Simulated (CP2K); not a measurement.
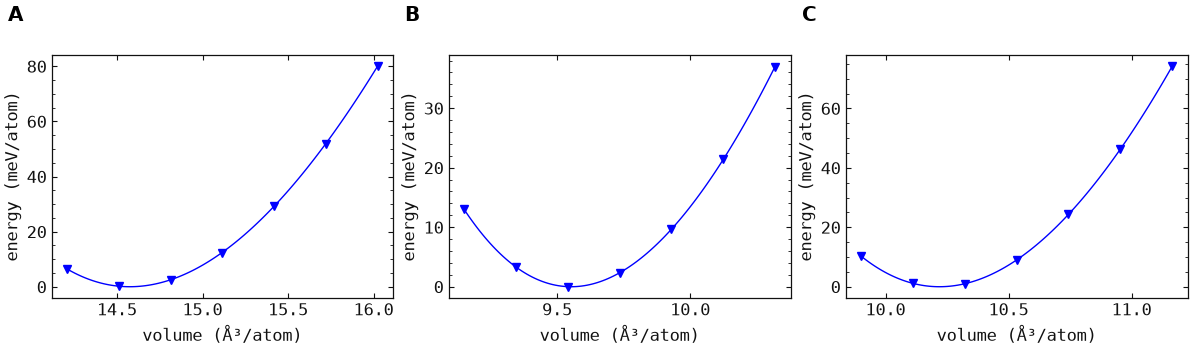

Each panel shows the energy against volume for one of these solids: GaN, Fm-3m (No. 225); TaTiCN, R3m (No. 160); TiRh, Pm-3m (No. 221).

How it was computed, with CP2K 2026.2: DFT in Gaussian orbitals with a plane-wave density, no spin polarisation; energies at scaled volumes of the given cell, shape and fractions fixed, counted from the fit's minimum, third-order Birch-Murnaghan fit. Level: PBEsol.

Match the panels to the solids.

A is TiRh (energy from 0.24 meV/atom to 79.99 meV/atom, V0 14.57 Å³/atom, B0 214 GPa); B is GaN (energy from 0.01 meV/atom to 37.00 meV/atom, V0 9.553 Å³/atom, B0 226 GPa); C is TaTiCN (energy from 1.00 meV/atom to 74.15 meV/atom, V0 10.22 Å³/atom, B0 316 GPa).

For TaTiCN, limits of the calculation: shape and atomic fractions are frozen while scaling, which makes layered, chain and framework solids too stiff.

Run times: 3 timed runs behind this (PBEsol equation of state; inputs of 2 to 4 atoms) needed 9.2 to 19 min of wall time each, on 1 to 3 threads of various AMD EPYC, Arm Neoverse and Intel Xeon processors. The hosts were shared, so the times are rough.
